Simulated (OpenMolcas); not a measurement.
# Multiconfigurational calculation for Pr³⁺

- system: Pr³⁺, among 2 point charges of −1.5 e at 2.41 Å, linear (D∞h), whose field is part of the energies.
- method: state-averaged CASSCF, active space 2 electrons in the shell 4f, basis ANO-RCC-VDZP, DKH2 scalar Hamiltonian, spin-orbit coupling by RASSI with atomic mean-field integrals (OpenMolcas)

### Input
```
&GATEWAY
Coord
1

Pr 0.0 0.0 0.0
Basis=ANO-RCC-VDZP
Group=XYZ
NoMove
AngMom=0.0 0.0 0.0
AMFI
XField
1 Angstrom 0
0.000000 0.000000 2.410000 -1.500000
&SEWARD
&RASSCF
FileOrb=start.orb
Symmetry=1
Spin=3
nActEl=2 0 0
Inactive=15 12
Ras2=0 7
CIRoot=21 21 1
SDav=21
CIMx=300
Iter=120 100
PrWF=0.3
OrbListing=Nothing
MaxOrb=0
>>> COPY $Project.JobIph JOB001
&RASSCF
FileOrb=start.orb
Symmetry=1
Spin=1
nActEl=2 0 0
Inactive=15 12
Ras2=0 7
CIRoot=28 28 1
SDav=28
CIMx=300
Iter=120 100
PrWF=0.3
OrbListing=Nothing
MaxOrb=0
CIOnly
>>> COPY $Project.JobIph JOB002
&RASSI
NrOfJobIphs=2 21 27
1 2 3 4 5 6 7 8 9 10 11 12 13 14 15 16 17 18 19 20 21
1 2 3 4 5 6 7 8 9 10 11 12 13 14 15 16 17 18 19 20 21 22 23 24 25 26 27
IphNames
JOB001
JOB002
EJob
SpinOrbit
DIPRint=1.0
SOCoupling=1000.0
Subsets=2
Property=9
'ANGMOM' 1 'ANGMOM' 2 'ANGMOM' 3 'MLTPL  1' 1 'MLTPL  1' 2 'MLTPL  1' 3
'AMFI' 1 'AMFI' 2 'AMFI' 3
SOProperty=3
'ANGMOM' 1 'ANGMOM' 2 'ANGMOM' 3
```

The file start.orb holds starting orbitals from an earlier step. A driver script formed the levels outside the program, from RASSI's spin-orbit matrix and the active-space energies, averaged over the components of each term or state.

Hardware: 1 thread of Arm Neoverse V1, 24 GiB of memory available, shared host.

Run as:
```bash
OMP_NUM_THREADS=1 MOLCAS_MEM=2252 MOLCAS_PROJECT=a pymolcas a.inp > a.log  # once for each step of the input, in one work folder
```

### Output (extracts)
```
--- SEWARD ---
Basis set label: PR.ANO-RCC...7S6P4D2F1G.

      Electronic valence basis set:
      ------------------
      Associated Effective Charge  59.000000 au
      Associated Actual Charge     59.000000 au
      Nuclear Model: Point charge

      Shell  nPrim  nBasis  Cartesian Spherical Contaminant
         s      25       7        X
         p      22       6        X
         d      15       4                 X
         f      11       2                 X
         g       4       1                 X
                  Relativistic Douglas-Kroll-Hess integrals:
                    - DKH order of Hamiltonian: 2
                    - DKH order of Properties : 0
                  Atomic mean-field integrals
--- RASSCF ---
Wave function specifications:
      -----------------------------

      Number of closed shell electrons          54
      Number of electrons in active shells       2
      Max number of holes in RAS1 space          0
      Max nr of electrons in RAS3 space          0
      Number of inactive orbitals               27
      Number of active orbitals                  7
      Number of secondary orbitals              34
      Spin quantum number                      1.0
      State symmetry                             1
Orbital specifications:
      -----------------------

      Symmetry species                           1   2
                                                ag  au
      Frozen orbitals                            0   0
      Inactive orbitals                         15  12
      Active orbitals                            0   7
      RAS1 orbitals                              0   0
      RAS2 orbitals                              0   7
      RAS3 orbitals                              0   0
      Secondary orbitals                        21  13
      Deleted orbitals                           0   0
      Number of basis functions                 36  32
      Number of CSFs                            21
      Number of root(s) required                21
      Iter CI   SX   CI       RASSCF       Energy    max ROT     max BLB   max BLB  Level Ln srch  Step   QN
          iter iter root      energy       change     param      element    value   shift minimum  type update
 Nr of preliminary CI iterations:   1
      Total energies have been shifted. Add                -9000.00 au
        1   1    7    0  -230.37785443    0.00E+00  -8.43E-02   12  25 2 -2.19E-01*  0.33   0.00    SX    NO
        2   1    7    0  -230.43840149   -6.05E-02*  3.02E-02   11  24 1  5.41E-02*  0.52   0.00    SX    NO
        3   1    6    0  -230.44327783   -4.88E-03*  5.02E-03   12  22 2  1.81E-02*  0.48   0.00    SX    NO
        4   1    6    0  -230.44367847   -4.01E-04* -2.23E-03   12  22 2  4.53E-03*  0.49   0.00    SX    NO
        5   1    5    0  -230.44371939   -4.09E-05* -7.34E-04   12  22 2  2.17E-03*  0.49   1.05    QN   YES
        6   1    5    0  -230.44372515   -5.77E-06* -3.33E-04   12  16 2  6.74E-04*  0.49   1.27    QN   YES
        7   1    4    0  -230.44372558   -4.30E-07*  9.87E-05   12  16 2  1.96E-04*  0.49   1.14    QN   YES
        8   1    4    0  -230.44372562   -3.57E-08* -3.82E-05   12  22 2 -6.49E-05   0.49   1.42    QN   YES
        9   1    3    0  -230.44372563   -5.58E-09   3.53E-06   12  22 2 -9.62E-06   0.49   1.07    QN   YES
      Convergence after  9 iterations
       10   1    3    0  -230.44372563   -1.51E-10   3.53E-06   10  17 2 -3.65E-06   0.49   1.07    QN   YES
      Natural orbitals and occupation numbers for root  1
      sym 2:   0.500000   0.500000  -0.000000  -0.000000  -0.000000   0.500000   0.500000
      Natural orbitals and occupation numbers for root  2
      sym 2:   0.500000   0.500000  -0.000000  -0.000000   0.000000   0.500000   0.500000
      Natural orbitals and occupation numbers for root  3
      sym 2:   0.500000  -0.000000   0.500000  -0.000000   0.500000  -0.000000   0.500000
::    RASSCF root number  1 Total energy:  -9230.47849161
::    RASSCF root number  2 Total energy:  -9230.47849161
::    RASSCF root number  3 Total energy:  -9230.47342751
::    RASSCF root number  4 Total energy:  -9230.47342751
::    RASSCF root number  5 Total energy:  -9230.46993125
::    RASSCF root number  6 Total energy:  -9230.46993125
::    RASSCF root number  7 Total energy:  -9230.46864981
::    RASSCF root number  8 Total energy:  -9230.46864981
::    RASSCF root number  9 Total energy:  -9230.46859008
::    RASSCF root number 10 Total energy:  -9230.46852698
::    RASSCF root number 11 Total energy:  -9230.46852698
::    RASSCF root number 12 Total energy:  -9230.44455598
::    RASSCF root number 13 Total energy:  -9230.44390694
::    RASSCF root number 14 Total energy:  -9230.44390694
::    RASSCF root number 15 Total energy:  -9230.44255909
::    RASSCF root number 16 Total energy:  -9230.44255909
::    RASSCF root number 17 Total energy:  -9230.44220671
::    RASSCF root number 18 Total energy:  -9230.44220671
::    RASSCF root number 19 Total energy:  -9230.35235867
::    RASSCF root number 20 Total energy:  -9230.33866681
::    RASSCF root number 21 Total energy:  -9230.33866681
--- RASSCF ---
Wave function specifications:
      -----------------------------

      Number of closed shell electrons          54
      Number of electrons in active shells       2
      Max number of holes in RAS1 space          0
      Max nr of electrons in RAS3 space          0
      Number of inactive orbitals               27
      Number of active orbitals                  7
      Number of secondary orbitals              34
      Spin quantum number                      0.0
      State symmetry                             1
Orbital specifications:
      -----------------------

      Symmetry species                           1   2
                                                ag  au
      Frozen orbitals                            0   0
      Inactive orbitals                         15  12
      Active orbitals                            0   7
      RAS1 orbitals                              0   0
      RAS2 orbitals                              0   7
      RAS3 orbitals                              0   0
      Secondary orbitals                        21  13
      Deleted orbitals                           0   0
      Number of basis functions                 36  32
      Number of CSFs                            28
      Number of root(s) required                28
      Iter CI   SX   CI       RASSCF       Energy    max ROT     max BLB   max BLB  Level Ln srch  Step   QN
          iter iter root      energy       change     param      element    value   shift minimum  type update
 Nr of preliminary CI iterations:   1
        1   1    0    0 -9230.37963048    0.00E+00   0.00E+00   17  30 2 -4.96E-03*  0.00   0.00    SX    NO
      Natural orbitals and occupation numbers for root  1
      sym 2:   0.276586   0.446827   0.276586  -0.000000   0.276586   0.446827   0.276586
      Natural orbitals and occupation numbers for root  2
      sym 2:   0.276586   0.446827   0.276586   0.000000   0.276586   0.446827   0.276586
      Natural orbitals and occupation numbers for root  3
      sym 2:   0.082808   0.082808  -0.000000   0.834384   0.082808   0.082808   0.834384
::    RASSCF root number  1 Total energy:  -9230.44299097
::    RASSCF root number  2 Total energy:  -9230.44299097
::    RASSCF root number  3 Total energy:  -9230.43978864
::    RASSCF root number  4 Total energy:  -9230.43978864
::    RASSCF root number  5 Total energy:  -9230.43972534
::    RASSCF root number  6 Total energy:  -9230.43965547
::    RASSCF root number  7 Total energy:  -9230.43965547
::    RASSCF root number  8 Total energy:  -9230.43953496
::    RASSCF root number  9 Total energy:  -9230.43953496
::    RASSCF root number 10 Total energy:  -9230.37724891
::    RASSCF root number 11 Total energy:  -9230.37668878
::    RASSCF root number 12 Total energy:  -9230.37668878
::    RASSCF root number 13 Total energy:  -9230.37085301
::    RASSCF root number 14 Total energy:  -9230.37085301
::    RASSCF root number 15 Total energy:  -9230.36874988
::    RASSCF root number 16 Total energy:  -9230.36874988
::    RASSCF root number 17 Total energy:  -9230.36266345
::    RASSCF root number 18 Total energy:  -9230.36266345
::    RASSCF root number 19 Total energy:  -9230.35682591
::    RASSCF root number 20 Total energy:  -9230.35682591
::    RASSCF root number 21 Total energy:  -9230.35159273
::    RASSCF root number 22 Total energy:  -9230.35159273
::    RASSCF root number 23 Total energy:  -9230.34736738
::    RASSCF root number 24 Total energy:  -9230.34736738
::    RASSCF root number 25 Total energy:  -9230.34455019
::    RASSCF root number 26 Total energy:  -9230.34455019
::    RASSCF root number 27 Total energy:  -9230.34354466
::    RASSCF root number 28 Total energy:  -9230.18661175
--- RASSI ---
SPIN-FREE ENERGIES:
  (Shifted by EMIN (a.u.) =      -9230.4784916107)

 SF State       Relative EMIN(au)   Rel lowest level(eV)    D:o, cm**(-1)      L_eff

     1             0.0000000000        0.0000000000              0.0000         5.0
     2             0.0000000000        0.0000000000              0.0000         5.0
     3             0.0050641044        0.1378013022           1111.4425         5.0
     4             0.0050641044        0.1378013022           1111.4425         5.0
     5             0.0085603613        0.2329392974           1878.7821         5.0
     6             0.0085603613        0.2329392974           1878.7821         5.0
     7             0.0098417962        0.2678089179           2160.0246         5.0
     8             0.0098417962        0.2678089179           2160.0246         5.0
     9             0.0099015322        0.2694344179           2173.1351         4.9
    10             0.0099646357        0.2711515499           2186.9847         4.9
    11             0.0099646357        0.2711515499           2186.9847         4.9
    12             0.0339356316        0.9234355798           7448.0102         3.1
    13             0.0345846731        0.9410968983           7590.4584         3.1
    14             0.0345846731        0.9410968983           7590.4584         3.1
    22             0.0355006410        0.9660216537           7791.4901         4.0
    23             0.0355006410        0.9660216537           7791.4901         4.0
    15             0.0359325247        0.9777738082           7886.2776         3.1
    16             0.0359325247        0.9777738082           7886.2776         3.1
    17             0.0362849008        0.9873624498           7963.6152         3.0
    18             0.0362849008        0.9873624498           7963.6152         3.0
    24             0.0387029713        1.0531615019           8494.3204         4.0
    25             0.0387029713        1.0531615019           8494.3204         4.0
    26             0.0387662663        1.0548838462           8508.2120         4.0
    27             0.0388361379        1.0567851484           8523.5470         4.0
    28             0.0388361379        1.0567851484           8523.5470         4.0
    29             0.0389566468        1.0600643618           8549.9957         4.0
    30             0.0389566468        1.0600643618           8549.9957         4.0
    31             0.1012427006        2.7549542307          22220.2044         2.1
    32             0.1018028326        2.7701961994          22343.1392         2.0
    33             0.1018028326        2.7701961994          22343.1392         2.0
    34             0.1076386050        2.9289956549          23623.9431         2.0
    35             0.1076386050        2.9289956549          23623.9431         2.0
    36             0.1097417334        2.9862246953          24085.5265         6.0
    37             0.1097417334        2.9862246953          24085.5265         6.0
    38             0.1158281561        3.1518446926          25421.3419         6.0
    39             0.1158281561        3.1518446926          25421.3419         6.0
    40             0.1216657035        3.3106924498          26702.5354         6.0
    41             0.1216657035        3.3106924498          26702.5354         6.0
    19             0.1261329395        3.4322521338          27682.9804         1.0
    42             0.1268988832        3.4530945241          27851.0856         6.0
Eigenvalues of complex Hamiltonian:
   -----------------------------------
  (Shifted by EMIN (a.u.) =      -9230.4784916107)

 SO State       Relative EMIN(au)   Rel lowest level(eV)    D:o, cm**(-1)     J-value

     1            -0.0114081751        0.0000000000              0.0000         1.6
     2            -0.0114081751        0.0000000000              0.0000         1.6
     3            -0.0061259001        0.1437380273           1159.3254         2.9
     4            -0.0061259001        0.1437380273           1159.3254         2.9
     5            -0.0030966408        0.2261683712           1824.1709         3.5
     6            -0.0030966408        0.2261683712           1824.1709         3.5
     7            -0.0023030475        0.2477631455           1998.3445         3.8
     8            -0.0023030475        0.2477631452           1998.3445         3.8
     9            -0.0022424461        0.2494121923           2011.6450         3.9
    10            -0.0012672548        0.2759484999           2225.6748         1.8
    11            -0.0012672548        0.2759484999           2225.6748         1.8
    12             0.0034439014        0.4041455920           3259.6540         3.3
    13             0.0034439014        0.4041455920           3259.6540         3.3
    14             0.0063614317        0.4835356348           3899.9779         4.1
    15             0.0063614317        0.4835356349           3899.9779         4.1
    16             0.0075934356        0.5170601685           4170.3715         4.6
    17             0.0075934356        0.5170601684           4170.3715         4.6
    18             0.0080504616        0.5294964806           4270.6771         4.8
    19             0.0080504616        0.5294964812           4270.6771         4.8
    20             0.0081396534        0.5319235137           4290.2525         4.9
    21             0.0090188470        0.5558475907           4483.2132         2.0
    22             0.0090188470        0.5558475907           4483.2132         2.0
    23             0.0135291218        0.6785784194           5473.1041         3.6
    24             0.0135291218        0.6785784194           5473.1041         3.6
    25             0.0167062412        0.7650322421           6170.4012         4.6
    26             0.0167062412        0.7650322421           6170.4012         4.6
    27             0.0181705389        0.8048778124           6491.7774         5.2
    28             0.0181705389        0.8048778124           6491.7774         5.2
    29             0.0186119919        0.8168903618           6588.6651         5.8
    30             0.0186257043        0.8172634938           6591.6746         5.6
    31             0.0186257043        0.8172634938           6591.6746         5.6
    32             0.0186514608        0.8179643634           6597.3275         5.8
    33             0.0186514608        0.8179643631           6597.3275         5.8
    34             0.0255786752        1.0064634704           8117.6753         2.1
    35             0.0263591667        1.0277017265           8288.9734         1.9
    36             0.0263591667        1.0277017264           8288.9734         1.9
    37             0.0275390849        1.0598089358           8547.9355         1.1
    38             0.0275390849        1.0598089358           8547.9355         1.1
    39             0.0315915944        1.1700833378           9437.3586         1.6
    40             0.0315915944        1.1700833378           9437.3586         1.6
    41             0.0327341291        1.2011732900           9688.1159         3.3
Weights of the five most important spin-orbit-free states for each spin-orbit state.

 SO State  Total energy (au)           Spin-free states, spin, and weights
 -------------------------------------------------------------------------------------------------------
    1        -0.011408       2 1.0  0.4468    1 1.0  0.4468    3 1.0  0.0480    4 1.0  0.0333   22 0.0  0.0134
    2        -0.011408       1 1.0  0.4468    2 1.0  0.4468    4 1.0  0.0480    3 1.0  0.0333   23 0.0  0.0134
    3        -0.006126       4 1.0  0.3805    3 1.0  0.3805    5 1.0  0.1833   24 0.0  0.0202    8 1.0  0.0109
    4        -0.006126       3 1.0  0.3805    4 1.0  0.3805    6 1.0  0.1833   25 0.0  0.0202    7 1.0  0.0109
    5        -0.003097       8 1.0  0.3348    5 1.0  0.2761    6 1.0  0.2761   10 1.0  0.0391   11 1.0  0.0391
    6        -0.003097       7 1.0  0.3348    6 1.0  0.2761    5 1.0  0.2761   10 1.0  0.0391   11 1.0  0.0391
    7        -0.002303      11 1.0  0.4310    8 1.0  0.1864    7 1.0  0.1864    9 1.0  0.1641   28 0.0  0.0259
    8        -0.002303      10 1.0  0.4310    7 1.0  0.1864    8 1.0  0.1864    9 1.0  0.1641   27 0.0  0.0259
    9        -0.002242       9 1.0  0.4572   11 1.0  0.2560   10 1.0  0.2560   26 0.0  0.0292   13 1.0  0.0007
   10        -0.001267       2 1.0  0.7525    1 1.0  0.1639    4 1.0  0.0418    3 1.0  0.0418   39 0.0  0.0000
   11        -0.001267       1 1.0  0.7525    2 1.0  0.1639    3 1.0  0.0418    4 1.0  0.0418   38 0.0  0.0000
   12         0.003444       3 1.0  0.4131    4 1.0  0.3038    5 1.0  0.0993    6 1.0  0.0993    2 1.0  0.0420
```

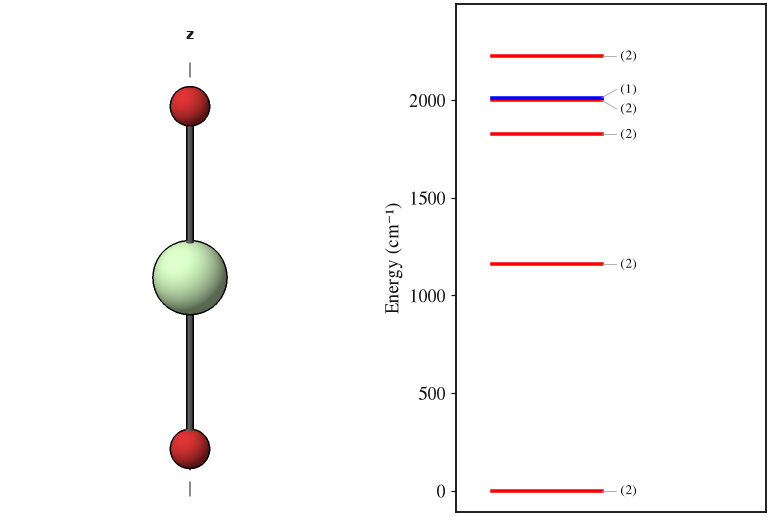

Figure 1. Pr³⁺ (4f²) among 2 point charges of −1.5 e at 2.41 Å, arranged as: linear (D∞h), with its levels. Labels give the representation in O, Td, D4 or D3 as the site allows (double group for half-integer spin) where it could be assigned and, in brackets, the degeneracy; spin-free states, where drawn, share the zero of the spin-orbit levels. The ground level is doubly degenerate, 98 % from states of spin multiplicity 3 (of the 28 states of multiplicity 1, 27 enter the spin-orbit step), effective J = 4.02, with |mJ| = 4 the largest share (100 %). Its principal g values are 0.00, 0.00 and 6.22, easy-axis. The next level lies at 1,160 cm⁻¹. The lowest J multiplet spreads over 2,010 cm⁻¹.

### Summary

- outcome: converged
- energy of the lowest spin-free term: −9230.47849 hartree
- energy of the lowest spin-orbit level: −9230.48990 hartree
- largest spread among components of a term: 0.0 cm⁻¹
- wall time: 8.6 s

### Remarks

Without dynamic correlation the splittings between terms come out too large, often by 20 to 50 %. Limits: point charges have no covalency.
